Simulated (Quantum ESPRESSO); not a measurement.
# Bands by layer and vacuum level of the (100) face of bcc Ba (6-atom slab), part 3 of 7

Wanted: the bands by layer, the work function or ionisation potential, and valence spectra of the (100) face of bcc Ba (6-atom slab). Spin–orbit coupling is left out of the bands unless a step names it.

Quantum ESPRESSO 7.5; DFT, PBEsol, plane waves, ultrasoft GBRV pseudopotentials, scalar-relativistic.

So far. Step 2 (The crystal that the slab is cut from): The run ends at a pressure of -0.59 GPa.

## (4) Self-consistent run

The self-consistent run comes first.

Contents of scf.in:

```
&control
  calculation = 'scf'
  prefix = 'pes'
  outdir = './tmp'
  pseudo_dir = './pp'
  tprnfor = .true.
/
&system
  ibrav = 0
  nat = 6
  ntyp = 1
  ecutwfc = 40.0
  ecutrho = 200.0
  occupations = 'smearing'
  nbnd = 51
  smearing = 'fd'
  degauss = 0.00367
/
&electrons
  conv_thr = 3.6e-08
  mixing_beta = 0.3
  electron_maxstep = 120
  mixing_mode = 'local-TF'
/
ATOMIC_SPECIES
Ba 137.3270 ba_pbesol_v1.uspp.F.UPF
CELL_PARAMETERS angstrom
 5.012999940 0.000000000 0.000000000
 0.000000000 5.012999940 0.000000000
 0.000000000 0.000000000 28.532501800
ATOMIC_POSITIONS crystal
Ba 1.000000000 1.000000000 0.709251690
Ba 0.500000000 0.500000000 0.622519590
Ba 1.000000000 1.000000000 0.543923600
Ba 0.500000000 0.500000000 0.456076400
Ba 1.000000000 1.000000000 0.377480410
Ba 0.500000000 0.500000000 0.290748310
K_POINTS automatic
8 8 1 0 0 0
```

On the command line:

```bash
OMP_NUM_THREADS=1 mpirun -n 4 pw.x -nk 4 -in scf.in > scf.out
```

The log of the run:

```text
[banner, memory and clock lines left out]
Program PWSCF v.7.5 starts

          URL

     Message from routine setup:
     using ibrav=0 with symmetry is DISCOURAGED, use correct ibrav instead

     G-vector sticks info

     bravais-lattice index     =            0
     lattice parameter (alat)  =       9.4732  a.u.
     unit-cell volume          =    4838.7352 (a.u.)^3
     number of atoms/cell      =            6
     number of atomic types    =            1
     number of electrons       =        60.00
     number of Kohn-Sham states=           51
     kinetic-energy cutoff     =      40.0000  Ry
     charge density cutoff     =     200.0000  Ry
     scf convergence threshold =      3.6E-08
     mixing beta               =       0.3000
     number of iterations used =            8  local-TF  mixing
     Exchange-correlation= SLA  PW   PSX  PSC
                           (   1   4  10   8   0   0   0)

     celldm(1)=   9.473197  celldm(2)=   0.000000  celldm(3)=   0.000000
     celldm(4)=   0.000000  celldm(5)=   0.000000  celldm(6)=   0.000000

     crystal axes: (cart. coord. in units of alat)
               a(1) = (   1.000000   0.000000   0.000000 )
               a(2) = (   0.000000   1.000000   0.000000 )
               a(3) = (   0.000000   0.000000   5.691702 )

     reciprocal axes: (cart. coord. in units 2 pi/alat)
               b(1) = (  1.000000  0.000000  0.000000 )
               b(2) = (  0.000000  1.000000  0.000000 )
               b(3) = (  0.000000  0.000000  0.175694 )

     PseudoPot. # 1 for Ba read from file:
     ./pp/ba_pbesol_v1.uspp.F.UPF
     Pseudo is Ultrasoft + core correction, Zval = 10.0
     Generated by new atomic code, or converted to UPF format
     Using radial grid of  907 points,  7 beta functions with:
                l(1) =   0
                l(2) =   0
                l(3) =   1
                l(4) =   1
                l(5) =   2
                l(6) =   2
                l(7) =   3
     Q(r) pseudized with  6 coefficients,  rinner =    1.700   1.700   1.700
                                                       1.700   1.700   1.700
                                                       1.700

     atomic species   valence    mass     pseudopotential
     Ba               10.00   137.32700     Ba( 1.00)

     16 Sym. Ops., with inversion, found ( 8 have fractional translation)

   Cartesian axes

     site n.     atom                  positions (alat units)
         1        Ba     tau(   1) = (   1.0000000   1.0000000   4.0368493  )
         2        Ba     tau(   2) = (   0.5000000   0.5000000   3.5431960  )
         3        Ba     tau(   3) = (   1.0000000   1.0000000   3.0958510  )
         4        Ba     tau(   4) = (   0.5000000   0.5000000   2.5958510  )
         5        Ba     tau(   5) = (   1.0000000   1.0000000   2.1485060  )
         6        Ba     tau(   6) = (   0.5000000   0.5000000   1.6548527  )

     number of k points=    15  Fermi-Dirac smearing, width (Ry)=  0.0037
                       cart. coord. in units 2pi/alat
        k(    1) = (   0.0000000   0.0000000   0.0000000), wk =   0.0312500
        k(    2) = (   0.0000000   0.1250000   0.0000000), wk =   0.1250000
        k(    3) = (   0.0000000   0.2500000   0.0000000), wk =   0.1250000
        k(    4) = (   0.0000000   0.3750000   0.0000000), wk =   0.1250000
        k(    5) = (   0.0000000  -0.5000000   0.0000000), wk =   0.0625000
        k(    6) = (   0.1250000   0.1250000   0.0000000), wk =   0.1250000
        k(    7) = (   0.1250000   0.2500000   0.0000000), wk =   0.2500000
        k(    8) = (   0.1250000   0.3750000   0.0000000), wk =   0.2500000
        k(    9) = (   0.1250000  -0.5000000   0.0000000), wk =   0.1250000
        k(   10) = (   0.2500000   0.2500000   0.0000000), wk =   0.1250000
        k(   11) = (   0.2500000   0.3750000   0.0000000), wk =   0.2500000
        k(   12) = (   0.2500000  -0.5000000   0.0000000), wk =   0.1250000
        k(   13) = (   0.3750000   0.3750000   0.0000000), wk =   0.1250000
        k(   14) = (   0.3750000  -0.5000000   0.0000000), wk =   0.1250000
        k(   15) = (  -0.5000000  -0.5000000   0.0000000), wk =   0.0312500

     Dense  grid:   231307 G-vectors     FFT dimensions: (  48,  48, 243)

     Smooth grid:   165153 G-vectors     FFT dimensions: (  40,  40, 225)

     Initial potential from superposition of free atoms

     starting charge      59.9171, renormalised to      60.0000

     negative rho (up, down):  5.756E-01 0.000E+00
     Starting wfcs are   78 randomized atomic wfcs

     per-process dynamical memory:   229.1 Mb

     Self-consistent Calculation

     iteration #  1     ecut=    40.00 Ry     beta= 0.30
     Davidson diagonalization with overlap
     ethr =  1.00E-02,  avg # of iterations =  2.0

     negative rho (up, down):  5.642E-01 0.000E+00

     total energy              =    -421.01943723 Ry
     estimated scf accuracy    <       1.36891750 Ry

     iteration #  2     ecut=    40.00 Ry     beta= 0.30
     Davidson diagonalization with overlap
     ethr =  2.28E-03,  avg # of iterations =  1.0

     negative rho (up, down):  5.237E-01 0.000E+00

     total energy              =    -420.92093325 Ry
     estimated scf accuracy    <       0.92229837 Ry

     iteration #  3     ecut=    40.00 Ry     beta= 0.30
     Davidson diagonalization with overlap
     ethr =  1.54E-03,  avg # of iterations =  1.0

     negative rho (up, down):  5.339E-01 0.000E+00

     total energy              =    -420.95593918 Ry
     estimated scf accuracy    <       0.07795512 Ry

     iteration #  4     ecut=    40.00 Ry     beta= 0.30
     Davidson diagonalization with overlap
     ethr =  1.30E-04,  avg # of iterations =  6.9

     negative rho (up, down):  5.361E-01 0.000E+00

     total energy              =    -420.94752300 Ry
     estimated scf accuracy    <       0.05324154 Ry

     iteration #  5     ecut=    40.00 Ry     beta= 0.30
     Davidson diagonalization with overlap
     ethr =  8.87E-05,  avg # of iterations =  4.4

     negative rho (up, down):  5.406E-01 0.000E+00

     total energy              =    -420.94972490 Ry
     estimated scf accuracy    <       0.01704916 Ry

     iteration #  6     ecut=    40.00 Ry     beta= 0.30
     Davidson diagonalization with overlap
     ethr =  2.84E-05,  avg # of iterations =  5.3

     negative rho (up, down):  5.398E-01 0.000E+00

     total energy              =    -420.94832353 Ry
     estimated scf accuracy    <       0.01800285 Ry

     iteration #  7     ecut=    40.00 Ry     beta= 0.30
     Davidson diagonalization with overlap
     ethr =  2.84E-05,  avg # of iterations =  5.9

     negative rho (up, down):  5.374E-01 0.000E+00

     total energy              =    -420.94691768 Ry
     estimated scf accuracy    <       0.00691360 Ry

     iteration #  8     ecut=    40.00 Ry     beta= 0.30
     Davidson diagonalization with overlap
     ethr =  1.15E-05,  avg # of iterations =  7.3

     negative rho (up, down):  5.430E-01 0.000E+00

     total energy              =    -420.94707095 Ry
     estimated scf accuracy    <       0.00968820 Ry

     iteration #  9     ecut=    40.00 Ry     beta= 0.30
     Davidson diagonalization with overlap
     ethr =  1.15E-05,  avg # of iterations =  2.0

     negative rho (up, down):  5.423E-01 0.000E+00

     total energy              =    -420.94795506 Ry
     estimated scf accuracy    <       0.00190131 Ry

     iteration # 10     ecut=    40.00 Ry     beta= 0.30
     Davidson diagonalization with overlap
     ethr =  3.17E-06,  avg # of iterations =  7.1

     negative rho (up, down):  5.444E-01 0.000E+00

     total energy              =    -420.94713108 Ry
     estimated scf accuracy    <       0.00679840 Ry

     iteration # 11     ecut=    40.00 Ry     beta= 0.30
     Davidson diagonalization with overlap
     ethr =  3.17E-06,  avg # of iterations =  9.1

     negative rho (up, down):  5.420E-01 0.000E+00

     total energy              =    -420.94772157 Ry
     estimated scf accuracy    <       0.00062616 Ry

     iteration # 12     ecut=    40.00 Ry     beta= 0.30
     Davidson diagonalization with overlap
     ethr =  1.04E-06,  avg # of iterations =  6.6

     negative rho (up, down):  5.373E-01 0.000E+00

     total energy              =    -420.94782478 Ry
     estimated scf accuracy    <       0.00007021 Ry

     iteration # 13     ecut=    40.00 Ry     beta= 0.30
     Davidson diagonalization with overlap
     ethr =  1.17E-07,  avg # of iterations =  7.8

     negative rho (up, down):  5.380E-01 0.000E+00

     total energy              =    -420.94783600 Ry
     estimated scf accuracy    <       0.00006123 Ry

     iteration # 14     ecut=    40.00 Ry     beta= 0.30
     Davidson diagonalization with overlap
     ethr =  1.02E-07,  avg # of iterations =  1.4

     negative rho (up, down):  5.377E-01 0.000E+00

     total energy              =    -420.94784117 Ry
     estimated scf accuracy    <       0.00000960 Ry

     iteration # 15     ecut=    40.00 Ry     beta= 0.30
     Davidson diagonalization with overlap
     ethr =  1.60E-08,  avg # of iterations =  3.8

     negative rho (up, down):  5.377E-01 0.000E+00

     total energy              =    -420.94784279 Ry
     estimated scf accuracy    <       0.00000041 Ry

     iteration # 16     ecut=    40.00 Ry     beta= 0.30
     Davidson diagonalization with overlap
     ethr =  6.86E-10,  avg # of iterations =  4.1

     negative rho (up, down):  5.377E-01 0.000E+00

     total energy              =    -420.94784301 Ry
     estimated scf accuracy    <       0.00000007 Ry

     iteration # 17     ecut=    40.00 Ry     beta= 0.30
     Davidson diagonalization with overlap
     ethr =  1.15E-10,  avg # of iterations =  1.8

     negative rho (up, down):  5.377E-01 0.000E+00

     End of self-consistent calculation

          k = 0.0000 0.0000 0.0000 ( 20745 PWs)   bands (ev):

   -27.4857 -27.4857 -26.7421 -26.7134 -26.6674 -26.6579 -12.6623 -12.6617
   -12.5601 -12.5601 -12.5600 -12.5600 -12.0025 -12.0025 -11.9837 -11.9767
   -11.9018 -11.9018 -11.8621 -11.7260 -11.7260 -11.7056 -11.6642 -11.6642
    -0.6168  -0.1525   0.5561   1.2638   1.4458   1.5959   1.7264   1.7433
     2.3347   2.7223   2.7851   2.9545   3.6014   3.6014   3.6594   3.6594
     3.7291   3.9135   3.9135   3.9775   4.0076   4.0076   4.0611   4.1670
     4.5003   4.6403   4.6403

          k = 0.0000 0.1250 0.0000 ( 20721 PWs)   bands (ev):

   -27.4853 -27.4853 -26.7387 -26.7116 -26.6685 -26.6604 -12.6628 -12.6621
   -12.5728 -12.5727 -12.5579 -12.5578 -12.0407 -12.0020 -11.9899 -11.9509
   -11.9360 -11.8954 -11.8130 -11.7604 -11.7323 -11.6796 -11.6771 -11.6767
    -0.4720  -0.0280   0.6438   1.3150   1.5355   1.6721   1.7252   1.8646
     2.3486   2.7160   2.8146   2.9188   3.3127   3.4059   3.4547   3.6128
     3.6144   3.7455   3.8300   3.9395   4.0906   4.1982   4.2879   4.3304
     4.4731   4.4800   4.6862

          k = 0.0000 0.2500 0.0000 ( 20679 PWs)   bands (ev):

   -27.4842 -27.4842 -26.7295 -26.7068 -26.6718 -26.6674 -12.6644 -12.6634
   -12.6030 -12.6028 -12.5525 -12.5525 -12.0848 -12.0572 -11.9541 -11.9490
   -11.9435 -11.8770 -11.7786 -11.7688 -11.7503 -11.7124 -11.7058 -11.6607
    -0.0647   0.3132   0.8521   1.3574   1.6597   1.7042   1.8705   2.1626
[...]
4.5596   4.5969   4.7399

          k = 0.0000 0.3750 0.0000 ( 20669 PWs)   bands (ev):

[...]
4.6841   4.8891   4.9411

          k = 0.0000-0.5000 0.0000 ( 20592 PWs)   bands (ev):

[...]
4.8415   4.8415   5.0677

          k = 0.1250 0.1250 0.0000 ( 20747 PWs)   bands (ev):

[...]
4.5390   4.6160   4.8922

          k = 0.1250 0.2500 0.0000 ( 20695 PWs)   bands (ev):

[...]
4.6293   4.7287   4.8240

          k = 0.1250 0.3750 0.0000 ( 20652 PWs)   bands (ev):

[...]
4.8749   4.9218   5.0856

          k = 0.1250-0.5000 0.0000 ( 20624 PWs)   bands (ev):

[...]
5.0689   5.0690   5.2133

          k = 0.2500 0.2500 0.0000 ( 20687 PWs)   bands (ev):

[...]
5.0249   5.0738   5.1701

          k = 0.2500 0.3750 0.0000 ( 20658 PWs)   bands (ev):

[...]
5.2490   5.2637   5.2701

          k = 0.2500-0.5000 0.0000 ( 20668 PWs)   bands (ev):

[...]
5.3162   5.3176   5.3900

          k = 0.3750 0.3750 0.0000 ( 20668 PWs)   bands (ev):

[...]
5.3881   5.4325   5.6089

          k = 0.3750-0.5000 0.0000 ( 20646 PWs)   bands (ev):

[...]
2.5225   2.5225   2.7180   2.7180   2.8581   2.8581   2.9074   2.9074
     3.3549   3.3549   3.5392   3.5392   4.2391   4.2391   5.0294   5.0294
     5.3869   5.3870   5.5519

          k =-0.5000-0.5000 0.0000 ( 20612 PWs)   bands (ev):

   -27.4800 -27.4800 -26.7012 -26.7012 -26.6780 -26.6780 -12.6410 -12.6410
   -12.6381 -12.6381 -12.6378 -12.6378 -12.1418 -12.1418 -12.0050 -12.0050
   -11.9101 -11.9101 -11.8335 -11.8335 -11.7625 -11.7625 -11.6670 -11.6670
     1.2466   1.2466   1.7435   1.7435   2.3576   2.3576   2.3924   2.3924
     2.5010   2.5010   2.7409   2.7409   2.8082   2.8082   3.0442   3.0442
     3.5982   3.5982   3.6325   3.6325   4.3002   4.3002   5.1814   5.1814
     5.4700   5.4701   5.5711

     the Fermi energy is     1.9779 ev

!    total energy              =    -420.94784309 Ry
     estimated scf accuracy    <       0.00000002 Ry
     smearing contrib. (-TS)   =      -0.00392296 Ry
     internal energy E=F+TS    =    -420.94392013 Ry

     The total energy is F=E-TS. E is the sum of the following terms:
     one-electron contribution =   -1222.83779161 Ry
     hartree contribution      =     615.62344610 Ry
     xc contribution           =    -164.74520198 Ry
     ewald contribution        =     351.01562737 Ry

     convergence has been achieved in  17 iterations

     negative rho (up, down):  5.377E-01 0.000E+00

     Forces acting on atoms (cartesian axes, Ry/au):

     atom    1 type  1   force =     0.00000000    0.00000000    0.00005238
     atom    2 type  1   force =     0.00000000    0.00000000    0.00092830
     atom    3 type  1   force =     0.00000000    0.00000000   -0.00300883
     atom    4 type  1   force =     0.00000000    0.00000000    0.00300883
     atom    5 type  1   force =     0.00000000    0.00000000   -0.00092830
     atom    6 type  1   force =     0.00000000    0.00000000   -0.00005238

     Total force =     0.004454     Total SCF correction =     0.000099

     XML data file, charge density, pseudopotentials, collected wavefunctions

                                        0.00s GPU  (     376 calls)
```

Wall time 3 min (4 MPI ranks of Arm Neoverse V1, shared host); 12 min of CPU time.

This step gave:

```
free energy  : -5727.2872 eV
Fermi energy : 1.978 eV
```

## (5) Planar potential and vacuum level

pp.x writes the bare plus Hartree potential and average.x takes its planar mean, whose flat part in the vacuum is the vacuum level.

Contents of pp.in:

```
&inputpp
  prefix = 'pes'
  outdir = './tmp'
  filplot = 'v.dat'
  plot_num = 11
/
```

Contents of average.in:

```
1
v.dat
1.0
400
3
3.779
```

On the command line:

```bash
OMP_NUM_THREADS=1 pp.x -in pp.in > pp.out
OMP_NUM_THREADS=1 average.x < average.in > average.out
```

The log of the run:

```text
[banner, memory and clock lines left out]
Program POST-PROC v.7.5 starts

          URL

     ./tmp/pes.save/

     IMPORTANT: XC functional enforced from input :
     Exchange-correlation= PBESOL
                           (   1   4  10   8   0   0   0)
     Any further DFT definition will be discarded
     Please, verify this is what you really want

     G-vector sticks info

     negative rho (up, down):  5.377E-01 0.000E+00

     Calling punch_plot, plot_num =  11
     Writing data to file  v.dat
     Message from routine chdens:
     namelist plot not found or invalid, exiting
```

Elapsed: 3.8 s, on 1 MPI rank.

Numbers from this step:

| Quantity | Value |
| --- | --- |
| work function, upper face | 2.413 eV |
| work function, lower face | 2.413 eV |

The planar mean, electrostatic potential oscillates, so the rows of the table below give means over windows of 2.35 Å about each position, cut where the curve ends. Its maxima inside the range that stand out by 2 % of the span (Å: eV): 9.6: -0.560, 11.9: -1.39, 14.3: -0.314, 16.6: -1.39, 19.0: -0.560. Its minima: 8.3: -3.67, 10.8: -3.18, 12.9: -3.32, 15.6: -3.32, 17.7: -3.18, 20.3: -3.67.

From the Fermi level. Planar mean, electrostatic potential against z; means over each step:

```
z (Å)  planar mean, electrostatic potential (eV)
 1.18                                       2.41
 3.53                                       2.40
 5.88                                       1.93
 8.23                                      -2.27
10.58                                      -2.15
12.93                                      -2.31
15.28                                      -2.16
17.63                                      -2.27
19.98                                      -2.34
22.33                                       1.57
24.68                                       2.40
27.03                                       2.41
```

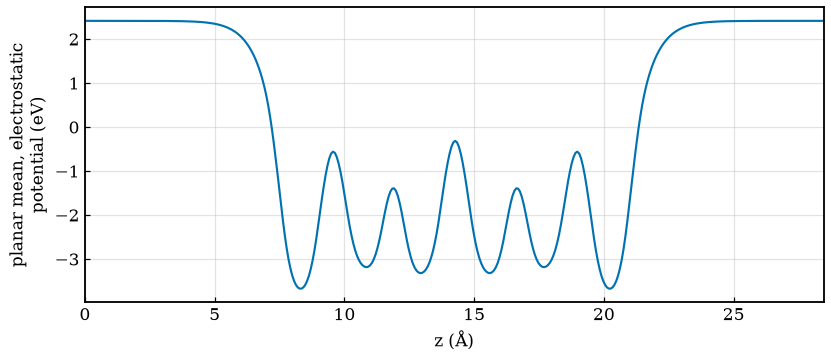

Planar mean, electrostatic potential, plotted against z.

[end of part 3 of 7]

[Logs are printed without paths, hosts, clocks, repeated set-up lines and the standing remarks that a program may print on its own settings, such as how far it seeks lower states.]

[Hosts, paths, dates, database ids (printed as entryN), source tags and the programs' standing remarks are cut or masked in the printed files.]

[Maps of the electrostatic potential energy from the unnamed code leave out the sawtooth potential of an applied field or a dipole correction, so their vacuum need not be flat; work functions include it.]
